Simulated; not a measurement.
**Run report: YSi2, single-point calculation**

The run: single-point calculation of YSi2 (C2/c, 6 atoms in the cell). Method and program: DFT, PBE, plane waves, PAW, no spin polarisation.

The structure derives from a Materials Project entry.

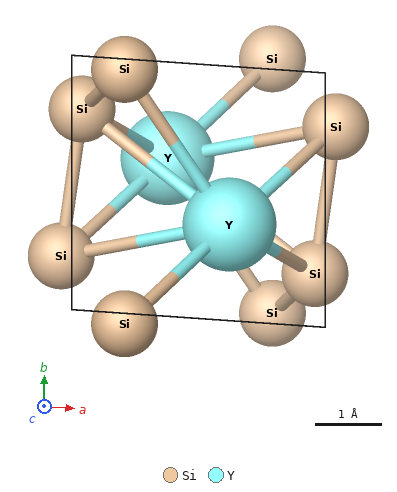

The input geometry (ball-and-stick view of the cell of the calculation, along the c axis). An atom can appear more than once, as a periodic image. Near neighbours in the periodic cell (some may lie outside the picture): Si has 3 Si at 2.35 to 2.37 Å and 6 Y at 3.04 to 3.14 Å; Y has 12 Si at 3.04 to 3.14 Å.

## Results in brief

| quantity | value |
| --- | --- |
| outcome | converged |
| space group (tolerance 0.01 Å) | C2/c (15) |
| electrons treated | 38 |
| free energy | −10243.9222 eV |
| Fermi energy | 10.861 eV |
| pressure | 0.32 GPa |
| largest force (length of the vector) | 0.013 eV/Å |
| hardware | 4 threads of Arm Neoverse V2, 24 GiB of memory available, shared host |
| wall time | 1.9 s (CPU time 6.9 s) |
| peak memory | 0.45 GiB |

## Remarks

Settings chosen away from the usual ones: scf.mixing.algorithm = "anderson", scf.mixing.beta = 0.7, scf.mixing.ndim = 4.

## Input file
```yaml
crystal:
  lattice:
    - [2.824012646391, -2.829412880269, -0.005711613167123]
    - [2.824012646391, 2.829412880269, -0.005711613167123]
    - [-2.734610823053, 0.0, 7.214717708018]
  atoms:
    - { symbol: Si, position: [0.04099441306081, 0.7915761026983, 0.5854397204054] }
    - { symbol: Si, position: [0.9590055869392, 0.2084238973017, 0.4145602795946] }
    - { symbol: Si, position: [0.2084238973017, 0.9590055869392, 0.9145602795946] }
    - { symbol: Si, position: [0.7915761026983, 0.04099441306081, 0.08543972040536] }
    - { symbol: "Y", position: [0.62211298924, 0.37788701076, 0.75] }
    - { symbol: "Y", position: [0.37788701076, 0.62211298924, 0.25] }
basis:
  ecutwfc: 420
  ecutrho_ratio: 4
kpoints:
  mp_grid: { grid: [6, 6, 4] }
hamiltonian:
  xc: pbe
scf:
  occupations: { method: gaussian, width: 0.05 }
  mixing: { algorithm: anderson, beta: 0.7, ndim: 4 }
output:
  forces: true
  stress: true
```

Launched with:
```bash
dft run input.yaml --threads 4 --pin off --max-ram 8192MiB --backend cpu --events-out ev --progress --plain --runs-dir out
```

## Output
```
Engine: dft, aarch64-unknown-linux-gnu
Pseudopotentials: kind: paw
Pseudopotential: Si, paw, valence charge 4, recommended cutoff 420 eV (normal), Si.paw
Pseudopotential: Y, paw, valence charge 11, recommended cutoff 420 eV (normal), Y.paw
Functional definition: PBE
  parameter kappa = 0.804
  parameter beta = 0.06672455060314922
  exchange = pbe_x(kappa = kappa, mu = beta*pi^2/3)
  correlation = pbe_c(beta = beta)
Crystal: 6 atoms, lattice volume = 115.207 Å³
Basis set: ecut = 420 eV, 2221 PW (Γ), exchange–correlation on 54×54×108 points (8 copies of the dense FFT grid, shifted against one another)
Bands: 25, of which v1, the nominal top of the filled ones, is band 19 counted from 1 (18 counted from 0)
Symmetry: 4 space group operations
Space group: C2/c (ITA 15), of the structure as read, at distance tolerance 4.9e-5 Å
k-points: 47 of 144
Non-local potential: Si, projectors of the file, l = 0: 2, l = 1: 2, l = 2: 2
Non-local potential: Y, projectors of the file, l = 0: 3, l = 1: 2, l = 2: 2, l = 3: 1
PAW form: soft (Blöchl's): semilocal exchange-correlation on the pseudo side does not see the compensation charge
PAW one-centre angular grid: Si, 110 points (default); XC on 64 Gauss nodes
PAW one-centre angular grid: Y, 590 points (default); XC on 64 Gauss nodes
Initial density: superposition of atomic densities (neutral atoms: chi_scale 0, normalization atom), corrected by the library's trained network
Initial wavefunctions: pseudopotential atomic-orbital guess
Functional: x = pbe(κ = 0.804, μ = 0.2195149727645171), c = pbe(β = 0.06672455060314922)
SCF iter   1: F=—  HF=-10243.924119 eV  |F-HF|=—  |Δ(HF+E_count)|=         —  Δρ=1.56e-3  dr2=3.30e-3  ethr=1.77e-3  ⟨swp⟩=6.5  Hψ=6130  notcnv=0
preconditioner: auto → Kerker (q_TF=auto, 2.268 Å⁻¹)  [metal: Δε(μ)=0.052 eV  Ē_g=6.719 eV  σ=0.050 eV  W_gap=0.49  n_scr=24 (ndim 4)  ℏωp=16.2 eV  f_vac=0.000  D(μ)=1.88/eV (n_scr^D=10)]
SCF iter   2: F=—  HF=-10243.922280 eV  |F-HF|=—  |Δ(HF+E_count)|=   1.84e-3  Δρ=6.83e-4  dr2=6.90e-4  ethr=8.69e-6  ⟨swp⟩=2.2  Hψ=2305  notcnv=0  defer=1  κ⁻¹=1.0e0(r=1)
SCF iter   3: F=—  HF=-10243.922198 eV  |F-HF|=—  |Δ(HF+E_count)|=   8.20e-5  Δρ=1.15e-4  dr2=1.47e-5  ethr=1.81e-6  ⟨swp⟩=2.0  Hψ=1556  notcnv=0  defer=1  κ⁻¹=5.7e-3(r=2)
SCF iter   4: F=—  HF=-10243.922201 eV  |F-HF|=—  |Δ(HF+E_count)|=   2.56e-6  Δρ=4.72e-5  dr2=2.41e-6  ethr=3.87e-8  ⟨swp⟩=2.1  Hψ=1641  notcnv=0  defer=1  κ⁻¹=5.3e-4(r=3)
SCF iter   5: F=-10243.922201 eV  HF=-10243.922201 eV  |F-HF|=1.16e-8  |Δ(HF+E_count)|=   2.43e-7  Δρ=7.73e-6  dr2=5.07e-8  ethr=2.63e-10  ⟨swp⟩=3.0  Hψ=4961  notcnv=0
SCF 1 converged in 5 iterations: F = -10243.922201 eV  dr2 = 5.07e-8
  greatest PAW one-centre occupation: 0.992 electrons in one spin orbital (limit 2), on the Y atom at site 5 (counted from 0), in its partial waves of l = 0
```

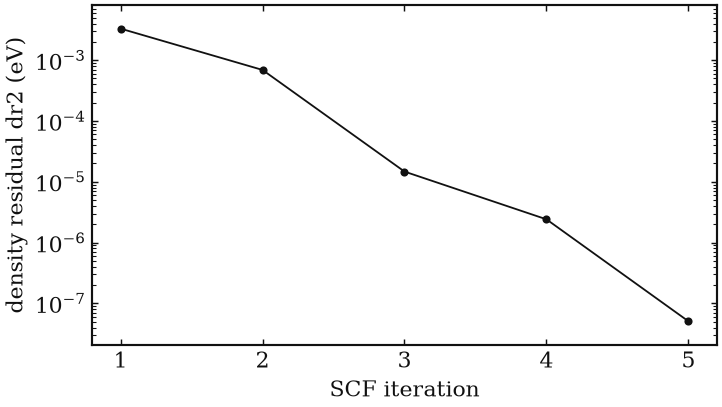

Convergence of the self-consistent field: density residual dr2 against the SCF iteration. The residual falls at every step.

```
SCF converged after 5 iterations
Stability not checked: this state was not tested for a lower state beside it, because the mixer in use, unlike msr1, does not test its closes by its own steps (another_mixer; see scf.mixing.algorithm and scf.lower_state_search)
Free energy (F): -10243.922201 eV
Harris-Foulkes:  -10243.922201 eV  (|F-HF|=1.16e-8)
Internal energy: -10243.919890 eV  (E = F + TS)
E sigma→0 (E₀):  -10243.921046 eV
Entropy (-TS):   -0.002311 eV (-0.385 meV/atom)
Fermi energy:    10.860569 eV
--- Per-component energies (eV) ---
  E_band       = -137.994548
  E_kinetic    = 778.942099
  E_local      = -1214.531327  (includes V_loc(G=0)·N_el)
  E_nonlocal   = 202.465576
  E_hartree    = 401.509944
  E_xc         = -572.537153
  E_vxc        = -592.148791  (∫ρ·V_xc dr)
  E_paw        = -7701.356046  (= ΣΔE_a)
  E_vpaw       = -115.740317  (= ΣTr[D̂ρ^β])
  E_aug_tail   = 0.000031  (compensation charges beyond the density's cutoff)
  E_ewald      = -2138.413014
  E_smearing   = -0.002311  (= −TS)
  E_closure    = -0.000000  (closes the sum)
  Σ components = -10243.922201   (vs F -10243.922201, Δ=0.00e0)
--- Forces (eV/Å), atoms counted from 1 ---
  atom   1  Si     0.00629509     0.00913828     0.00710170
  atom   2  Si    -0.00629509    -0.00913828    -0.00710170
  atom   3  Si    -0.00629509     0.00913828    -0.00710170
  atom   4  Si     0.00629509    -0.00913828     0.00710170
  atom   5  Y      0.00000000    -0.00010403     0.00000000
  atom   6  Y     -0.00000000     0.00010403    -0.00000000
  max |Σ_I F_I| component: 3.47e-18 eV/Å
--- Stress (GPa, compression-positive) ---
        0.314589       0.000000       0.022919
        0.000000       0.343141       0.000000
        0.022919       0.000000       0.304063
  P = ⅓ Tr σ = 0.3206 GPa (3.206 kbar)
```
